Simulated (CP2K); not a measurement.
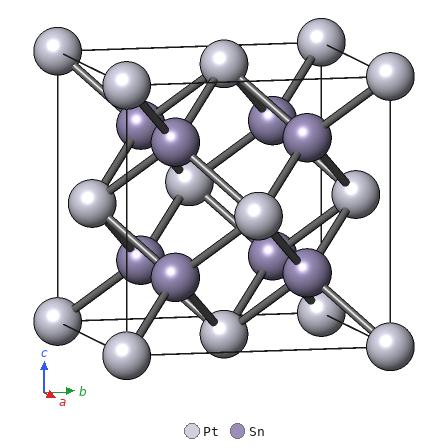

System: Sn₂Pt, space group Fm-3m (No. 225). The picture shows the conventional cell.

The given structure:
```
CELL_PARAMETERS angstrom
4.54316 0.00000 0.00000
2.27158 3.93449 0.00000
2.27158 1.31150 3.70948
ATOMIC_POSITIONS crystal
Pt 0.00000 0.00000 0.00000
Sn 0.75000 0.75000 0.75000
Sn 0.25000 0.25000 0.25000
```

Computed with CP2K 2026.2: DFT in Gaussian orbitals with a plane-wave density, no spin polarisation; energies at scaled volumes of the given cell, shape and fractions fixed, counted from the fit's minimum, third-order Birch-Murnaghan fit. Level: PBEsol.

```json
{"setting": "k mesh", "value": "7×7×7"}
{"setting": "occupations", "value": "Fermi–Dirac"}
{"setting": "smearing width", "value": "0.1 eV"}
{"setting": "potentials", "value": "GTH PBE with UZH TZVP basis"}
{"setting": "density cutoff", "value": "6123 eV"}
{"setting": "program settings", "value": "ngrids 4, basis sets Pt TZVP-MOLOPT-PBE-GTH-q18, basis sets Sn TZVP-MOLOPT-PBE-GTH-q4, cutoff ry 450 Ry, rel cutoff ry 60 Ry"}
```

Describe the result: the energy and pressure against volume. The volume takes the values 20.78, 21.22, 21.66, 22.10, 22.54, 22.99, 23.43 Å³/atom.

A third-order Birch–Murnaghan fit gives V0 = 23.35 Å³/atom, B0 = 99.5 GPa and B′ = 4.7. The energy falls from 110 meV/atom at volume 20.78 Å³/atom to 0 meV/atom at 23.43 Å³/atom. The pressure falls from 15.29 GPa at volume 20.78 Å³/atom to −0.30 GPa at 23.43 Å³/atom, and changes sign near 23.36 Å³/atom.

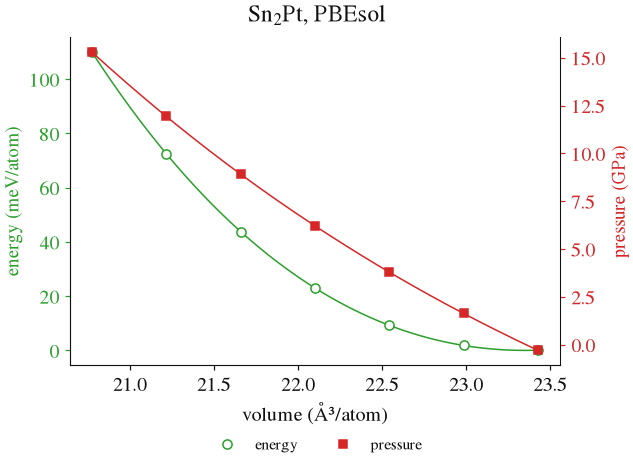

Note: the fit and the printed pressures don't fully agree, or the minimum lies near the end of the range; spin-orbit coupling left out, heavy elements.

Cost: the PBEsol equation of state behind this (3 atoms in its input) took 3 min (wall time) on one thread of AMD EPYC 9R45 (Zen 5). The host was shared, so the time is rough.
